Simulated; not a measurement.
Geometry relaxation, with input and output: Gd$_{2}$Ni$_{2}$Sn (part 1 of 3)

The run: geometry relaxation of Gd$_{2}$Ni$_{2}$Sn (Immm, 5 atoms in the cell). Method and program: DFT, PBEsol, plane waves, PAW, spin-polarised.

The structure derives from a Materials Project entry. Figures and captions count atoms from 1; the log counts them from 0 in places.

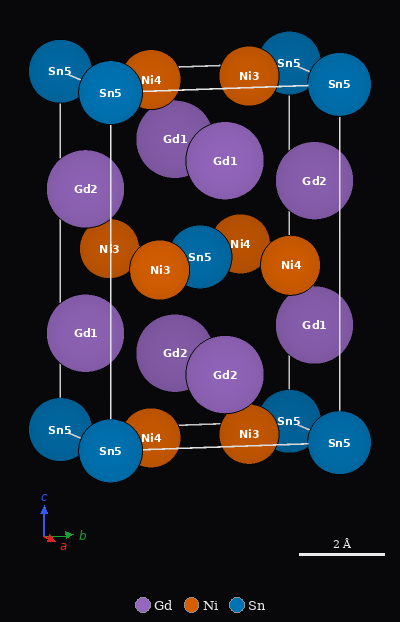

**Figure 1.** The starting structure (spheres-only view of the cell 2 times as large as that of the calculation, set on its symmetry axes, seen slightly off an axis; atoms are numbered from 1 in the order of the input). An atom can appear more than once, as a periodic image.

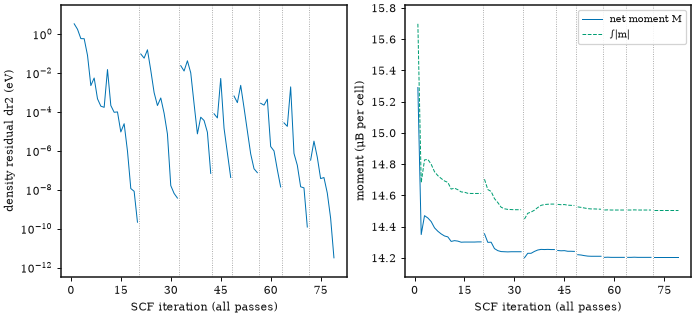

**Figure 2.** Convergence of the self-consistent field: density residual dr2 and magnetic moment against the SCF iteration. The dotted lines part the SCF passes of the relaxation: geometry steps, rejected trials and re-solves on a re-selected basis. The 8 passes take 6 to 20 iterations each, 79 in all. The net moment goes from 15.3 to 14.2 μB per cell.

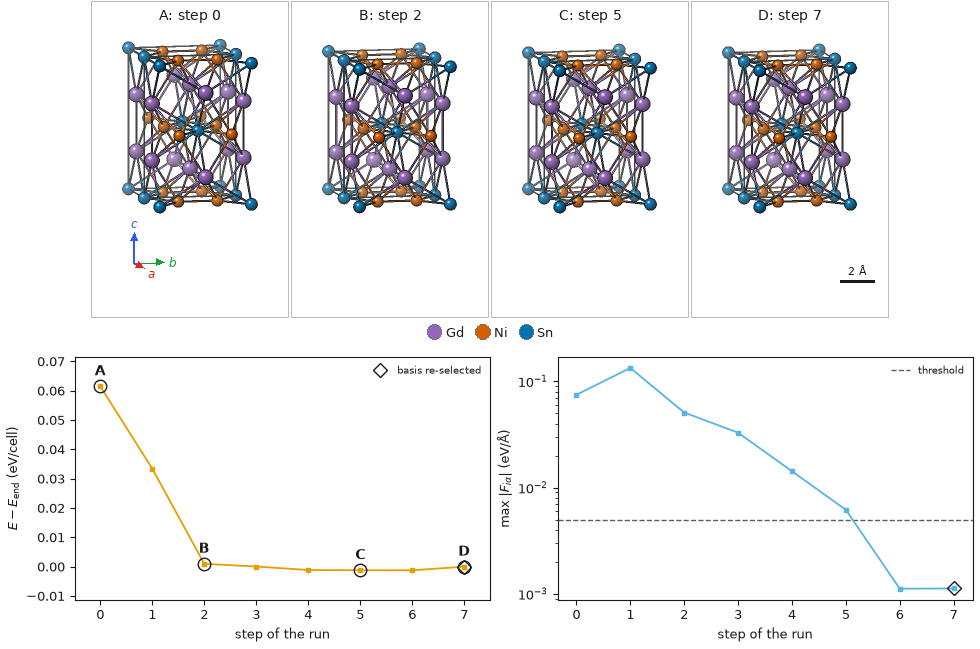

**Figure 3.** Frames of the relaxation (ball-and-stick view of the cell 2 times as large as that of the calculation, set on its symmetry axes, repeated 2 × 1 × 1, seen slightly off an axis) above the curves, on which the letters mark them (the first geometry is step 0 here and step 1 in the log).

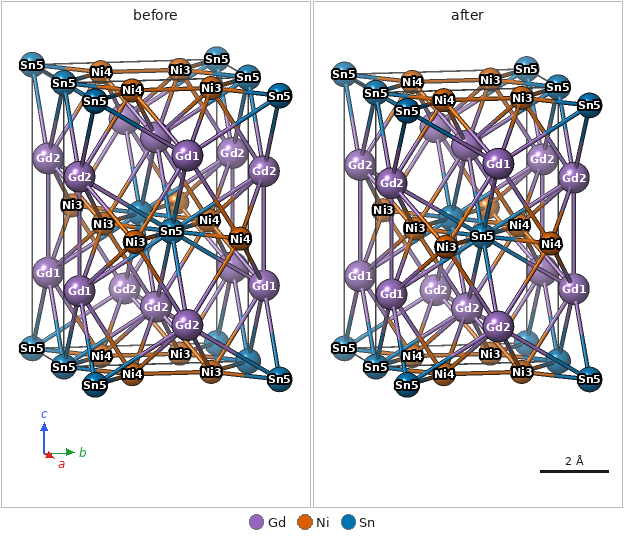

**Figure 4.** Before (left) and after (right) the relaxation, at one scale (ball-and-stick view of the cell 2 times as large as that of the calculation, set on its symmetry axes, repeated 2 × 1 × 1, seen slightly off an axis). Over 6 geometry steps the energy falls by 62.7 meV per cell of the calculation. The largest force component goes from 0.075 to 0.0011 eV/Å. Pressure: −3.82 GPa at the start and 0.01 GPa at the end. The largest moves relative to the cell, 0.012 Å, are those of Gd1 and Gd2. By element the largest moves are Gd 0.012 Å, Ni 0.003 Å. Sn stays in place. The volume changes by −4.5 %, with a 4.248 → 4.249 Å (0.0 %), b 5.638 → 5.575 Å (−1.1 %), c 8.537 → 8.244 Å (−3.4 %). Distances before and after: Gd1–Gd2 3.440 → 3.346 Å, Gd1–Ni3 3.015 → 2.923 Å, Gd1–Sn5 3.317 → 3.242 Å, Ni3–Ni4 2.415 → 2.383 Å. The space group stays Immm (No. 71). A last SCF at the same geometry on a re-selected plane-wave basis shifts the energy by +1.2 meV per cell of the calculation. (Atoms are counted from 1 in the order of the input.)

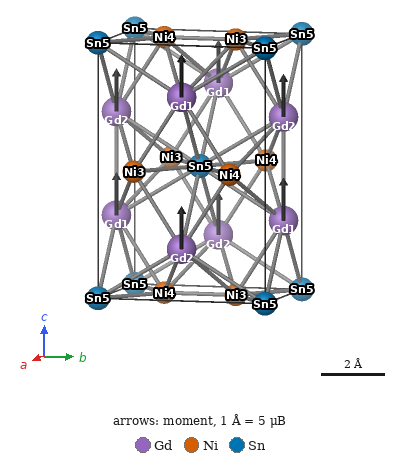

**Figure 5.** Magnetic moments of the sites as black arrows (ball-and-stick view of the cell 2 times as large as that of the calculation, set on its symmetry axes, seen slightly off an axis; atoms are numbered from 1 in the order of the input); small moments hardly show. The run is collinear, so the axis drawn is arbitrary. Site moments: Gd1, Gd2 (6.97 μB); Ni3, Ni4 (−0.05 μB). They are counted near the atoms and needn't add up to the moment of the cell.

The input that produced these results follows, with the program's output.

Input
```yaml
crystal:
  lattice:
    - [-2.12396855, 2.81882888, 4.26833996]
    - [2.12396855, -2.81882888, 4.26833996]
    - [2.12396855, 2.81882888, -4.26833996]
  atoms:
    - { symbol: Gd, position: [0.29849, 0.79849, 0.5], spin: 7.7 }
    - { symbol: Gd, position: [0.70151, 0.20151, 0.5], spin: 7.7 }
    - { symbol: Ni, position: [0.71415106, 0.5, 0.21415106] }
    - { symbol: Ni, position: [0.28584894, 0.5, 0.78584894] }
    - { symbol: Sn, position: [0.0, 0.0, 0.0] }
basis:
  ecutwfc: 420
kpoints:
  mp_grid: { grid: [10, 10, 10] }
hamiltonian:
  xc: pbesol
scf:
  occupations: { method: gaussian, width: 0.05 }
  lower_state_search: "off"
  mixing: { preconditioner: local_kerker }
output:
  forces: true
  eigenvalues: true
  stress: true
magnetization:
  spin_polarized: true
relax:
  adjacent_minimum: "off"
  f_tol: 0.005
  max_steps: 80
  cell: { stress_tol: 0.05 }
```

Launched with:
```bash
dft run input.yaml --threads 8 --pin off --max-ram 14336MiB --backend cpu --events-out ev --progress --plain --runs-dir out
```

Log
```
Engine: dft, x86_64-unknown-linux-gnu
Pseudopotentials: kind: paw
Pseudopotential: Gd, paw, valence charge 18, recommended cutoff 420 eV (normal), Gd.paw
Pseudopotential: Ni, paw, valence charge 18, recommended cutoff 420 eV (normal), Ni.paw
Pseudopotential: Sn, paw, valence charge 14, recommended cutoff 420 eV (normal), Sn.paw
Functional definition: PBEsol
  exchange = pbesol_x
  correlation = pbesol_c
Crystal: 5 atoms, lattice volume = 102.220 Å³
Basis set: ecut = 420 eV, 1997 PW (Γ), exchange–correlation on 80×80×80 points (8 copies of the dense FFT grid, shifted against one another)
Bands: 61, of which v1, the nominal top of the filled ones, is band 43 counted from 1 (42 counted from 0)
Symmetry: 8 space group operations
Space group: Immm (ITA 71), of the structure as read, at distance tolerance 4.7e-5 Å
Magnetic group: BNS 71.533 (UNI 631), of the structure as read, at distance tolerance 4.7e-5 Å
k-points: 171 of 1000
Non-local potential: Gd, projectors of the file, l = 0: 3, l = 1: 2, l = 2: 2, l = 3: 3
Non-local potential: Ni, projectors of the file, l = 0: 3, l = 1: 2, l = 2: 3, l = 3: 1
Non-local potential: Sn, projectors of the file, l = 0: 2, l = 1: 2, l = 2: 2, l = 3: 2
PAW form: soft (Blöchl's): semilocal exchange-correlation on the pseudo side does not see the compensation charge
PAW frozen core: Gd, regenerated for the run's functional, and the local potential with it (the file was generated under x = pbe(κ = 0.804, μ = 0.2195149727645171), c = pbe(β = 0.06672455060314922))
PAW frozen core: Ni, regenerated for the run's functional, and the local potential with it (the file was generated under x = pbe(κ = 0.804, μ = 0.2195149727645171), c = pbe(β = 0.06672455060314922))
PAW frozen core: Sn, regenerated for the run's functional, and the local potential with it (the file was generated under x = pbe(κ = 0.804, μ = 0.2195149727645171), c = pbe(β = 0.06672455060314922))
PAW one-centre angular grid: Gd, 590 points (default); XC on 64 Gauss nodes
PAW one-centre angular grid: Ni, 590 points (default); XC on 64 Gauss nodes
PAW one-centre angular grid: Sn, 590 points (default); XC on 64 Gauss nodes
Initial density: superposition of atomic densities (chi_scale 0.1, normalization cell, long waves kept (reshape's long-wave potential 0.00 eV rms))
Starting moments: Σ|m| = 15.4 μB on 2 of 5 sites
Initial wavefunctions: pseudopotential atomic-orbital guess
Functional: x = pbesol(κ = 0.804, μ = 0.12345679012345678), c = pbesol(β = 0.046)
spin=Collinear: local-Kerker preconditioning applied to the charge; magnetization (m = ρ↑ − ρ↓) channel mixes plain (no charge-response kernel on spin).
SCF iter   1: F=—  HF=-36013.923991 eV  |F-HF|=—  |Δ(HF+E_count)|=         —  Δρ=2.14e-1 (↑1.72e-1 ↓2.14e-1)  dr2=3.42e0  dr2_m=3.45e1  M=15.290 μB ∫|m|=15.698 μB  β_m=1.00  ethr=3.10e-3  ⟨swp⟩=6.0  Hψ=72827  notcnv=0  defer=18
SCF iter   2: F=—  HF=-36008.084690 eV  |F-HF|=—  |Δ(HF+E_count)|=    5.84e0  Δρ=2.05e-2 (↑1.95e-2 ↓2.05e-2)  dr2=1.79e0  dr2_m=1.36e-1  M=14.349 μB ∫|m|=14.682 μB  β_m=0.30  ethr=3.10e-3  ⟨swp⟩=2.5  Hψ=42102  notcnv=0  defer=1671
SCF iter   3: F=—  HF=-36013.834393 eV  |F-HF|=—  |Δ(HF+E_count)|=    5.75e0  Δρ=1.87e-2 (↑1.20e-2 ↓1.87e-2)  dr2=5.93e-1  dr2_m=6.43e-2  M=14.470 μB ∫|m|=14.827 μB  β_m=0.30  ethr=2.08e-3  ⟨swp⟩=2.5  Hψ=32566  notcnv=0  defer=1762
SCF iter   4: F=—  HF=-36016.310283 eV  |F-HF|=—  |Δ(HF+E_count)|=    2.48e0  Δρ=1.59e-2 (↑1.07e-2 ↓1.59e-2)  dr2=5.87e-1  dr2_m=6.02e-2  M=14.455 μB ∫|m|=14.830 μB  β_m=0.30  ethr=6.90e-4  ⟨swp⟩=2.7  Hψ=41308  notcnv=0  defer=1740
SCF iter   5: F=—  HF=-36017.470772 eV  |F-HF|=—  |Δ(HF+E_count)|=    1.16e0  Δρ=7.76e-3 (↑4.94e-3 ↓7.76e-3)  dr2=8.18e-2  dr2_m=2.51e-2  M=14.432 μB ∫|m|=14.799 μB  β_m=0.30  ethr=6.83e-4  ⟨swp⟩=2.0  Hψ=29394  notcnv=0  defer=1711
SCF iter   6: F=—  HF=-36018.044630 eV  |F-HF|=—  |Δ(HF+E_count)|=   5.74e-1  Δρ=3.68e-3 (↑3.68e-3 ↓3.41e-3)  dr2=2.28e-3  dr2_m=1.13e-2  M=14.392 μB ∫|m|=14.751 μB  β_m=0.30  ethr=9.51e-5  ⟨swp⟩=2.9  Hψ=40096  notcnv=0  defer=1695
SCF iter   7: F=—  HF=-36018.332838 eV  |F-HF|=—  |Δ(HF+E_count)|=   2.88e-1  Δρ=3.00e-3 (↑3.00e-3 ↓2.63e-3)  dr2=5.61e-3  dr2_m=6.03e-3  M=14.370 μB ∫|m|=14.726 μB  β_m=0.30  ethr=2.65e-6  ⟨swp⟩=2.5  Hψ=39232  notcnv=0  defer=1687
SCF iter   8: F=—  HF=-36018.475486 eV  |F-HF|=—  |Δ(HF+E_count)|=   1.43e-1  Δρ=2.00e-3 (↑2.00e-3 ↓1.91e-3)  dr2=4.77e-4  dr2_m=3.45e-3  M=14.353 μB ∫|m|=14.708 μB  β_m=0.30  ethr=2.65e-6  ⟨swp⟩=2.5  Hψ=35523  notcnv=0  defer=1683
SCF iter   9: F=—  HF=-36018.546704 eV  |F-HF|=—  |Δ(HF+E_count)|=   7.12e-2  Δρ=1.56e-3 (↑1.56e-3 ↓1.45e-3)  dr2=2.00e-4  dr2_m=2.09e-3  M=14.340 μB ∫|m|=14.692 μB  β_m=0.30  ethr=5.55e-7  ⟨swp⟩=2.0  Hψ=34011  notcnv=0  defer=1683
Mixer restart at iter 9: flushing history
spin-set hold released at iteration 9 (site moments contracting): the magnetisation degrees of freedom join the quasi-Newton model from the next iteration; the mixer history was flushed
SCF iter  10: F=—  HF=-36018.582778 eV  |F-HF|=—  |Δ(HF+E_count)|=   3.61e-2  Δρ=1.23e-3 (↑1.09e-3 ↓1.23e-3)  dr2=1.74e-4  dr2_m=1.23e-3  M=14.334 μB ∫|m|=14.683 μB  β_m=0.65  ethr=2.32e-7  ⟨swp⟩=2.0  Hψ=34133  notcnv=0  defer=1683
SCF iter  11: F=—  HF=-36018.620767 eV  |F-HF|=—  |Δ(HF+E_count)|=   3.80e-2  Δρ=2.35e-3 (↑2.35e-3 ↓1.91e-3)  dr2=1.52e-2  dr2_m=1.03e-4  M=14.305 μB ∫|m|=14.640 μB  β_m=0.48  ethr=2.03e-7  ⟨swp⟩=3.3  Hψ=44870  notcnv=0  defer=1683
SCF iter  12: F=—  HF=-36018.619808 eV  |F-HF|=—  |Δ(HF+E_count)|=   9.59e-4  Δρ=4.87e-4 (↑1.87e-4 ↓4.87e-4)  dr2=2.16e-4  dr2_m=5.87e-5  M=14.310 μB ∫|m|=14.646 μB  β_m=0.70  ethr=2.03e-7  ⟨swp⟩=2.1  Hψ=34988  notcnv=0  defer=1683
SCF iter  13: F=—  HF=-36018.619820 eV  |F-HF|=—  |Δ(HF+E_count)|=   1.28e-5  Δρ=2.67e-4 (↑2.67e-4 ↓1.85e-4)  dr2=9.67e-5  dr2_m=3.25e-5  M=14.307 μB ∫|m|=14.636 μB  β_m=0.85  ethr=2.03e-7  ⟨swp⟩=2.0  Hψ=28991  notcnv=0  defer=1682
SCF iter  14: F=—  HF=-36018.619878 eV  |F-HF|=—  |Δ(HF+E_count)|=   5.75e-5  Δρ=2.96e-4 (↑1.99e-4 ↓2.96e-4)  dr2=1.01e-4  dr2_m=3.03e-5  M=14.300 μB ∫|m|=14.622 μB  β_m=0.85  ethr=1.12e-7  ⟨swp⟩=2.0  Hψ=31770  notcnv=0  defer=1682
SCF iter  15: F=—  HF=-36018.619845 eV  |F-HF|=—  |Δ(HF+E_count)|=   3.33e-5  Δρ=1.50e-4 (↑6.64e-5 ↓1.50e-4)  dr2=9.43e-6  dr2_m=1.00e-5  M=14.301 μB ∫|m|=14.620 μB  β_m=0.93  ethr=1.12e-7  ⟨swp⟩=2.0  Hψ=30505  notcnv=0  defer=1679
SCF iter  16: F=—  HF=-36018.619851 eV  |F-HF|=—  |Δ(HF+E_count)|=   6.40e-6  Δρ=1.18e-4 (↑1.18e-4 ↓6.20e-5)  dr2=2.50e-5  dr2_m=1.02e-6  M=14.301 μB ∫|m|=14.613 μB  β_m=0.93  ethr=1.10e-8  ⟨swp⟩=2.0  Hψ=32296  notcnv=0  defer=1679
SCF iter  17: F=—  HF=-36018.619849 eV  |F-HF|=—  |Δ(HF+E_count)|=   1.52e-6  Δρ=2.60e-5 (↑1.48e-5 ↓2.60e-5)  dr2=9.80e-7  dr2_m=7.81e-8  M=14.301 μB ∫|m|=14.612 μB  β_m=0.96  ethr=1.10e-8  ⟨swp⟩=2.5  Hψ=30514  notcnv=0  defer=1679
iter 18 did not close the SCF: its close was put off until two iterations running show no level that it waits for move by more than its bar (scf_convergence_deferred on its scf_iter line)
SCF iter  18: F=-36018.619849 eV  HF=-36018.619849 eV  |F-HF|=5.14e-9  |Δ(HF+E_count)|=   5.89e-8  Δρ=3.45e-6 (↑2.93e-6 ↓3.45e-6)  dr2=1.16e-8  dr2_m=6.11e-9  M=14.301 μB ∫|m|=14.612 μB  β_m=0.98  ethr=1.16e-10  ⟨swp⟩=11.4  Hψ=100857  notcnv=0
iter 19 did not close the SCF: its close was put off until two iterations running show no level that it waits for move by more than its bar (scf_convergence_deferred on its scf_iter line)
SCF iter  19: F=-36018.619849 eV  HF=-36018.619849 eV  |F-HF|=8.60e-9  |Δ(HF+E_count)|=   6.78e-9  Δρ=1.72e-6 (↑1.70e-6 ↓1.72e-6)  dr2=8.38e-9  dr2_m=4.93e-10  M=14.302 μB ∫|m|=14.612 μB  β_m=0.99  ethr=1.35e-11  ⟨swp⟩=2.4  Hψ=58543  notcnv=0
SCF iter  20: F=-36018.619849 eV  HF=-36018.619849 eV  |F-HF|=4.37e-11  |Δ(HF+E_count)|=  2.47e-10  Δρ=3.77e-7 (↑3.37e-7 ↓3.77e-7)  dr2=2.16e-10  dr2_m=6.52e-11  M=14.302 μB ∫|m|=14.612 μB  ethr=9.74e-12  ⟨swp⟩=2.0  Hψ=54828  notcnv=0
SCF 1 converged in 20 iterations: F = -36018.619849 eV  dr2 = 2.16e-10
  greatest PAW one-centre occupation: 1.001 electrons in one spin orbital (limit 2), on the Ni atom at site 3 (counted from 0), in its partial waves of l = 1
relax step   1: F+E_penalty+E_count = -36018.61984938 eV  Δ(F+E_penalty+E_count) = +0.000e0 eV  max|allowed force component| = 7.472e-2 eV/Å  Δτ_max = 0.0000 Å  P = -3.816 GPa  Ω = 102.220 Å³  (20 SCF iters, dr2 threshold 1.00e-7 eV, accepted)
Crystal: 5 atoms, lattice volume = 94.652 Å³
Basis set: ecut = 420 eV, 1835 PW (Γ), exchange–correlation on 80×80×80 points (8 copies of the dense FFT grid, shifted against one another)
Initial density: handed on by an earlier stage of this run
Starting moments: Σ|m| = 15.4 μB on 2 of 5 sites; this step starts from the density that it was given
Initial wavefunctions: those handed on with the density
spin=Collinear: local-Kerker preconditioning applied to the charge; magnetization (m = ρ↑ − ρ↓) channel mixes plain (no charge-response kernel on spin).
iter 1 solved again at ethr=1.09e-4 eV; its pass at ethr=3.10e-3 eV (dr2=9.35e-2 eV) is discarded
```

Run time: the run behind this (5 atoms in its input) took 2.2 min of wall time on 8 threads of Intel Xeon Platinum 8488C (Sapphire Rapids), with a peak memory of 1.8 GiB. The host was shared, and the program was a development build.
